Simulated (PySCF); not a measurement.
**Energy and gradient calculation, with input and output: C$_{2}$H$_{4}$FNO**

C$_{2}$H$_{4}$FNO, computed with BLYP/cc-pVDZ, RKS (PySCF 2.14.0).

The geometry comes from this level: PBE0-D4/def2-TZVP.

Figures and captions count atoms from 1; PySCF's output counts them from 0.

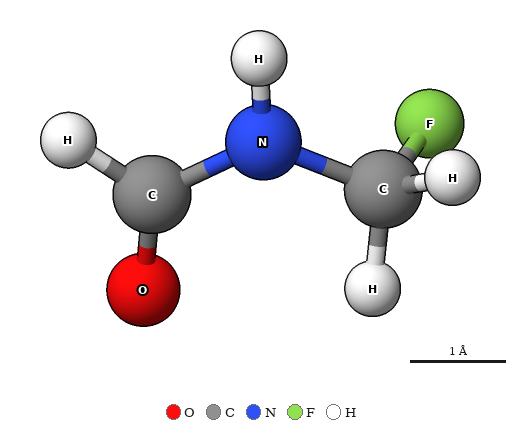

The input geometry (ball-and-stick view, seen at a tilt).

**Key numbers**

- outcome: converged
- total energy: −308.376068 hartree
- basis functions: 90
- largest force: 2.030 eV/Å
- HOMO: −5.75 eV
- LUMO: −0.51 eV
- dipole moment: 3.42 D
- hardware: 1 thread of Intel Xeon @ 2.50GHz (Skylake/Cascade Lake), 189 GiB of memory available, shared host
- wall time: 77 s
- peak memory: 0.88 GiB

**The input (calc.py)**
```python
import pyscf.grad
from pyscf import gto, dft

molecule = gto.Mole()
molecule.atom = '''
O     -3.013735     0.414606     2.199830
C     -0.871920     1.171252     2.110068
N      0.898754     0.401378     0.398543
C      0.315017    -1.233424    -1.632534
F     -0.228468     0.113950    -3.806475
H     -0.100155     2.563036     3.463301
H      2.593082     1.264227     0.425377
H     -1.350020    -2.333812    -1.127411
H      1.924875    -2.448707    -2.063014
'''
molecule.charge = 0
molecule.verbose = 4
molecule.unit = 'bohr'
molecule.spin = 0
molecule.max_memory = 1860
molecule.basis = 'cc-pvdz'
molecule.build()

calc0 = dft.RKS(molecule, xc='blyp')
calc0.grids.level = 5
calc0.conv_tol = 1e-10
calc0.kernel()
if not calc0.converged:
    calc0 = calc0.newton().run(calc0.mo_coeff, calc0.mo_occ)

energy = calc0.e_tot
print('E(%s) = %.9f' % ('BLYP', energy))
grad = calc0.Gradients().kernel()
calc0.analyze()
```

Run as:
```bash
OMP_NUM_THREADS=1 python calc.py
```

**Log**
```
PySCF version 2.14.0

[INPUT] num. atoms = 9
[INPUT] num. electrons = 40
[INPUT] charge = 0
[INPUT] spin (= nelec alpha-beta = 2S) = 0
[INPUT] symmetry False subgroup None
[INPUT] Mole.unit = bohr
[INPUT] Symbol           X                Y                Z      unit          X                Y                Z       unit  Magmom
[INPUT]  1 O     -1.594799881752   0.219400046711   1.164099903898 AA   -3.013735000000   0.414606000000   2.199830000000 Bohr   0.0
[INPUT]  2 C     -0.461400193745   0.619799866644   1.116599899092 AA   -0.871920000000   1.171252000000   2.110068000000 Bohr   0.0
[INPUT]  3 N      0.475600135023   0.212400090565   0.210899873172 AA    0.898754000000   0.401378000000   0.398543000000 Bohr   0.0
[INPUT]  4 C      0.166699817452  -0.652699872202  -0.863899788852 AA    0.315017000000  -1.233424000000  -1.632534000000 Bohr   0.0
[INPUT]  5 F     -0.120900059024   0.060299743184  -2.014299823937 AA   -0.228468000000   0.113950000000  -3.806475000000 Bohr   0.0
[INPUT]  6 H     -0.052999743560   1.356300241968   1.832699963756 AA   -0.100155000000   2.563036000000   3.463301000000 Bohr   0.0
[INPUT]  7 H      1.372199900447   0.669000117830   0.225099814450 AA    2.593082000000   1.264227000000   0.425377000000 Bohr   0.0
[INPUT]  8 H     -0.714399818286  -1.235000124972  -0.596600208541 AA   -1.350020000000  -2.333812000000  -1.127411000000 Bohr   0.0
[INPUT]  9 H      1.018599983870  -1.295799940620  -1.091699994609 AA    1.924875000000  -2.448707000000  -2.063014000000 Bohr   0.0

nuclear repulsion = 176.983841737262
number of shells = 37
number of NR pGTOs = 158
number of NR cGTOs = 90
basis = cc-pvdz
ecp = {}

******** <class 'pyscf.dft.rks.RKS'> ********
method = RKS
initial guess = minao
damping factor = 0
level_shift factor = 0
DIIS = <class 'pyscf.scf.diis.CDIIS'>
diis_start_cycle = 1
diis_space = 8
diis_damp = 0
SCF conv_tol = 1e-10
SCF conv_tol_grad = None
SCF max_cycles = 50
direct_scf = True
direct_scf_tol = 1e-13
XC library pyscf.dft.libxc version 7.0.0
    S. Lehtola, C. Steigemann, M. J.T. Oliveira, and M. A.L. Marques.,  SoftwareX 7, 1–5 (2018)
XC functionals = blyp
    A. D. Becke.,  Phys. Rev. A 38, 3098 (1988)
    C. Lee, W. Yang, and R. G. Parr.,  Phys. Rev. B 37, 785 (1988)
    B. Miehlich, A. Savin, H. Stoll, and H. Preuss.,  Chem. Phys. Lett. 157, 200 (1989)
radial grids:
    Treutler-Ahlrichs [JCP 102, 346 (1995); DOI:10.1063/1.469408] (M4) radial grids

becke partition: Becke, JCP 88, 2547 (1988); DOI:10.1063/1.454033
pruning grids: <function nwchem_prune>
grids dens level: 5
symmetrized grids: False
atomic radii adjust function: <function treutler_atomic_radii_adjust>
small_rho_cutoff = 0
Set gradient conv threshold to 1e-05
Initial guess from minao.
tot grids = 309088
init E= -308.964926067057
  HOMO = -0.310924796974323  LUMO = -0.0785420827656766  gap/eV = 6.32346
cycle= 1 E= -308.169625476387  delta_E= 0.795  |g|= 1.04  |ddm|= 2.88
  HOMO = -0.0413012532757557  LUMO = 0.0209436268031586  gap/eV = 1.69377
cycle= 2 E= -305.793352507014  delta_E= 2.38  |g|= 3.14  |ddm|= 5.67
  HOMO = -0.217234544649647  LUMO = -0.0213487375117061  gap/eV = 5.33032
cycle= 3 E= -308.304808299699  delta_E= -2.51  |g|= 0.566  |ddm|= 5.41
  HOMO = -0.210057349769746  LUMO = -0.0179356193551867  gap/eV = 5.22790
cycle= 4 E= -308.360637796379  delta_E= -0.0558  |g|= 0.284  |ddm|= 0.685
  HOMO = -0.208833387322789  LUMO = -0.0190017366234745  gap/eV = 5.16558
cycle= 5 E= -308.375547159185  delta_E= -0.0149  |g|= 0.0446  |ddm|= 0.196
  HOMO = -0.210595766874244  LUMO = -0.0180412841777793  gap/eV = 5.23967
cycle= 6 E= -308.375973930289  delta_E= -0.000427  |g|= 0.0217  |ddm|= 0.0476
  HOMO = -0.210569482646724  LUMO = -0.0182438310603952  gap/eV = 5.23345
cycle= 7 E= -308.376060478173  delta_E= -8.65e-05  |g|= 0.00616  |ddm|= 0.0173
  HOMO = -0.211268031541414  LUMO = -0.0186539582504288  gap/eV = 5.24130
cycle= 8 E= -308.376067383549  delta_E= -6.91e-06  |g|= 0.00159  |ddm|= 0.00544
  HOMO = -0.211281127384746  LUMO = -0.0186227371952863  gap/eV = 5.24250
cycle= 9 E= -308.376067909649  delta_E= -5.26e-07  |g|= 0.000455  |ddm|= 0.00148
  HOMO = -0.211280821348328  LUMO = -0.0186165688243385  gap/eV = 5.24266
cycle= 10 E= -308.37606795488  delta_E= -4.52e-08  |g|= 0.000127  |ddm|= 0.000475
  HOMO = -0.211295371871739  LUMO = -0.0186323597767406  gap/eV = 5.24263
cycle= 11 E= -308.376067958454  delta_E= -3.57e-09  |g|= 4.54e-05  |ddm|= 0.00015
  HOMO = -0.211290755018118  LUMO = -0.0186260317183531  gap/eV = 5.24267
cycle= 12 E= -308.376067958938  delta_E= -4.83e-10  |g|= 7.83e-06  |ddm|= 4.19e-05
  HOMO = -0.211292024274691  LUMO = -0.0186268447757421  gap/eV = 5.24269
cycle= 13 E= -308.376067958944  delta_E= -6.65e-12  |g|= 7.25e-06  |ddm|= 1.54e-05
  HOMO = -0.211290807741194  LUMO = -0.0186264975234565  gap/eV = 5.24266
```

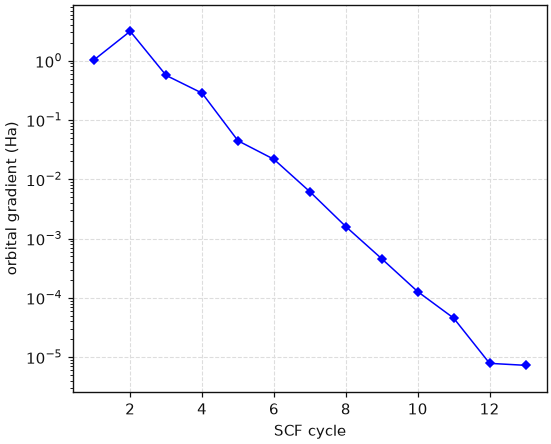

Convergence of the self-consistent field: orbital gradient against the SCF cycle. The residual comes down, with one marked jump up, by a factor of about 3, at step 2.

```
Extra cycle  E= -308.37606795889  delta_E= 5.41e-11  |g|= 1.76e-05  |ddm|= 2.07e-05
converged SCF energy = -308.37606795889
E(BLYP) = -308.376067959

******** <class 'pyscf.grad.rks.Gradients'> for <class 'pyscf.dft.rks.RKS'> ********
unit = Eh/Bohr
grid_response = False
--------------- RKS gradients ---------------
         x                y                z
0 O     0.0371930897     0.0130691044    -0.0020305231
1 C    -0.0135288096    -0.0110157226    -0.0061831704
2 N    -0.0075856463     0.0037331502    -0.0005569494
3 C    -0.0008311320     0.0055877110     0.0004873939
4 F     0.0046329007    -0.0105405745     0.0191820715
5 H    -0.0063810558    -0.0089089103    -0.0079459833
6 H    -0.0128284759    -0.0065340994     0.0002032897
7 H     0.0086777456     0.0066069961    -0.0042378698
8 H    -0.0093499834     0.0079967890     0.0010792813
----------------------------------------------
**** SCF Summaries ****
Total Energy =                        -308.376067958890303
Nuclear Repulsion Energy =             176.983841737262480
One-electron Energy =                 -773.628761897306958
Two-electron Energy =                  288.268852201154175
Two-electron Coulomb Energy =          326.575413995615691
DFT Exchange-Correlation Energy =      -38.306561794461523
HOMO-LUMO gap [eV] =                     5.242662917611896
**** MO energy ****
MO #1   energy= -24.2786016190925  occ= 2
MO #2   energy= -18.7690320359486  occ= 2
MO #3   energy= -14.0613555074653  occ= 2
MO #4   energy= -10.028401991055   occ= 2
MO #5   energy= -10.0244808675037  occ= 2
MO #6   energy= -1.08034593317534  occ= 2
MO #7   energy= -0.953835061558469 occ= 2
MO #8   energy= -0.852205756504618 occ= 2
MO #9   energy= -0.645418576252578 occ= 2
MO #10  energy= -0.546044755390156 occ= 2
MO #11  energy= -0.50359527342878  occ= 2
MO #12  energy= -0.44307011613379  occ= 2
MO #13  energy= -0.435663658859014 occ= 2
MO #14  energy= -0.409572826457525 occ= 2
MO #15  energy= -0.360917980268077 occ= 2
MO #16  energy= -0.356291200690855 occ= 2
MO #17  energy= -0.305007396866114 occ= 2
MO #18  energy= -0.282031785887733 occ= 2
MO #19  energy= -0.237689820919675 occ= 2
MO #20  energy= -0.211290807741194 occ= 2
MO #21  energy= -0.0186264975234565 occ= 0
MO #22  energy= 0.020029893266428  occ= 0
MO #23  energy= 0.06291569003821   occ= 0
MO #24  energy= 0.0864617411994266 occ= 0
MO #25  energy= 0.106426444009621  occ= 0
MO #26  energy= 0.114832591272328  occ= 0
MO #27  energy= 0.197893254631827  occ= 0
MO #28  energy= 0.224658935003739  occ= 0
MO #29  energy= 0.294754371393441  occ= 0
MO #30  energy= 0.390871782688286  occ= 0
MO #31  energy= 0.396512114170406  occ= 0
MO #32  energy= 0.416803526957996  occ= 0
MO #33  energy= 0.432744843726663  occ= 0
MO #34  energy= 0.458955727799851  occ= 0
MO #35  energy= 0.545372156845505  occ= 0
MO #36  energy= 0.557369649762692  occ= 0
MO #37  energy= 0.588024970363846  occ= 0
MO #38  energy= 0.609651252079026  occ= 0
MO #39  energy= 0.670402889784709  occ= 0
MO #40  energy= 0.699808904399962  occ= 0
MO #41  energy= 0.726717360531609  occ= 0
MO #42  energy= 0.769008044627089  occ= 0
MO #43  energy= 0.811962766150546  occ= 0
MO #44  energy= 0.875884410777112  occ= 0
MO #45  energy= 0.93420537427506   occ= 0
MO #46  energy= 0.960998823205713  occ= 0
MO #47  energy= 0.996983740630299  occ= 0
MO #48  energy= 1.03560606289643   occ= 0
MO #49  energy= 1.0755959716014    occ= 0
MO #50  energy= 1.111345930061     occ= 0
MO #51  energy= 1.13975018239968   occ= 0
MO #52  energy= 1.23217914924189   occ= 0
MO #53  energy= 1.26297852191823   occ= 0
MO #54  energy= 1.27578796522189   occ= 0
MO #55  energy= 1.3101559518726    occ= 0
MO #56  energy= 1.41366137408142   occ= 0
MO #57  energy= 1.46327250297578   occ= 0
MO #58  energy= 1.48777604440627   occ= 0
MO #59  energy= 1.5428608711635    occ= 0
MO #60  energy= 1.57046004018142   occ= 0
MO #61  energy= 1.60843944857881   occ= 0
MO #62  energy= 1.64688148044743   occ= 0
MO #63  energy= 1.6559247705792    occ= 0
MO #64  energy= 1.69105487220288   occ= 0
MO #65  energy= 1.72030635256149   occ= 0
MO #66  energy= 1.76461460924128   occ= 0
MO #67  energy= 1.78901527439295   occ= 0
MO #68  energy= 1.82054994255027   occ= 0
MO #69  energy= 1.92267737527672   occ= 0
MO #70  energy= 2.03218105552511   occ= 0
MO #71  energy= 2.09377728264598   occ= 0
MO #72  energy= 2.13702601767784   occ= 0
MO #73  energy= 2.22804706316089   occ= 0
MO #74  energy= 2.27247028861815   occ= 0
MO #75  energy= 2.31198040861598   occ= 0
MO #76  energy= 2.39087860915574   occ= 0
MO #77  energy= 2.44872691025645   occ= 0
MO #78  energy= 2.54228342771956   occ= 0
MO #79  energy= 2.63261724249125   occ= 0
MO #80  energy= 2.64764653636551   occ= 0
MO #81  energy= 2.73891632680373   occ= 0
MO #82  energy= 2.95043869169372   occ= 0
MO #83  energy= 3.01688289148909   occ= 0
MO #84  energy= 3.3804333930163    occ= 0
MO #85  energy= 3.39260605876311   occ= 0
MO #86  energy= 3.52342957595503   occ= 0
MO #87  energy= 3.53118127459658   occ= 0
MO #88  energy= 3.73507093214336   occ= 0
MO #89  energy= 3.75612926648485   occ= 0
MO #90  energy= 3.93789634199711   occ= 0
 ** Mulliken pop on meta-lowdin orthogonal AOs  **
 ** Mulliken pop  **
pop of  0 O 1s            1.99994
pop of  0 O 2s            1.68220
pop of  0 O 3s            0.00806
pop of  0 O 2px           1.48852
pop of  0 O 2py           1.54568
pop of  0 O 2pz           1.66398
pop of  0 O 3px           0.00369
pop of  0 O 3py           0.00260
pop of  0 O 3pz           0.00297
pop of  0 O 3dxy          0.00305
pop of  0 O 3dyz          0.00020
pop of  0 O 3dz^2         0.00160
pop of  0 O 3dxz          0.00185
pop of  0 O 3dx2-y2       0.00372
pop of  1 C 1s            1.99986
pop of  1 C 2s            0.91603
pop of  1 C 3s            0.01188
pop of  1 C 2px           0.85306
pop of  1 C 2py           0.93575
pop of  1 C 2pz           0.94137
pop of  1 C 3px           0.02394
pop of  1 C 3py           0.00686
pop of  1 C 3pz           0.00869
pop of  1 C 3dxy          0.00434
pop of  1 C 3dyz          0.00152
pop of  1 C 3dz^2         0.00183
pop of  1 C 3dxz          0.00527
pop of  1 C 3dx2-y2       0.00249
pop of  2 N 1s            1.99990
pop of  2 N 2s            1.21881
pop of  2 N 3s            0.00432
pop of  2 N 2px           1.24274
pop of  2 N 2py           1.42795
pop of  2 N 2pz           1.32556
pop of  2 N 3px           0.00536
pop of  2 N 3py           0.00563
pop of  2 N 3pz           0.00571
pop of  2 N 3dxy          0.00150
pop of  2 N 3dyz          0.00131
pop of  2 N 3dz^2         0.00066
pop of  2 N 3dxz          0.00088
pop of  2 N 3dx2-y2       0.00064
pop of  3 C 1s            1.99986
pop of  3 C 2s            0.97543
pop of  3 C 3s            0.00754
pop of  3 C 2px           1.12428
pop of  3 C 2py           0.92369
pop of  3 C 2pz           0.74616
pop of  3 C 3px           0.01141
pop of  3 C 3py           0.01174
pop of  3 C 3pz           0.01525
pop of  3 C 3dxy          0.00266
pop of  3 C 3dyz          0.00428
pop of  3 C 3dz^2         0.00382
pop of  3 C 3dxz          0.00283
pop of  3 C 3dx2-y2       0.00173
pop of  4 F 1s            1.99996
pop of  4 F 2s            1.85584
pop of  4 F 3s            0.00300
pop of  4 F 2px           1.94567
pop of  4 F 2py           1.83095
pop of  4 F 2pz           1.66087
pop of  4 F 3px           0.00156
pop of  4 F 3py           0.00127
pop of  4 F 3pz           0.00138
pop of  4 F 3dxy          0.00020
pop of  4 F 3dyz          0.00103
pop of  4 F 3dz^2         0.00086
pop of  4 F 3dxz          0.00051
pop of  4 F 3dx2-y2       0.00022
pop of  5 H 1s            0.92973
pop of  5 H 2s            0.01037
pop of  5 H 2px           0.00043
pop of  5 H 2py           0.00069
pop of  5 H 2pz           0.00101
pop of  6 H 1s            0.76669
pop of  6 H 2s            0.01170
pop of  6 H 2px           0.00118
pop of  6 H 2py           0.00104
pop of  6 H 2pz           0.00058
pop of  7 H 1s            0.86376
pop of  7 H 2s            0.01433
pop of  7 H 2px           0.00127
pop of  7 H 2py           0.00049
pop of  7 H 2pz           0.00046
pop of  8 H 1s            0.88880
pop of  8 H 2s            0.00958
pop of  8 H 2px           0.00077
pop of  8 H 2py           0.00056
pop of  8 H 2pz           0.00059
 ** Mulliken atomic charges  **
charge of    0O =     -0.40806
charge of    1C =      0.28708
charge of    2N =     -0.24097
charge of    3C =      0.16932
charge of    4F =     -0.30332
charge of    5H =      0.05776
charge of    6H =      0.21881
charge of    7H =      0.11968
charge of    8H =      0.09970
Dipole moment(X, Y, Z, Debye):  3.39450, -0.09757,  0.39282
```

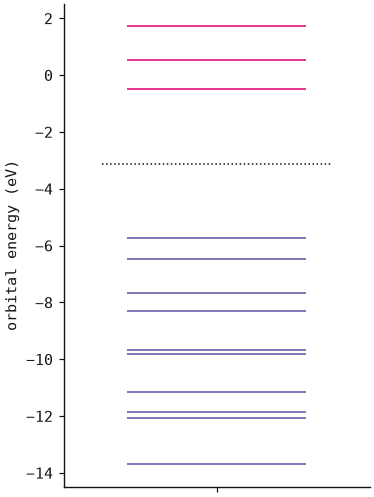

Orbital energies near the frontier; the dotted line parts filled from empty levels, and levels within 0.02 eV of each other stand side by side. Highest filled −5.75 eV, lowest empty −0.51 eV, 5.24 eV apart.
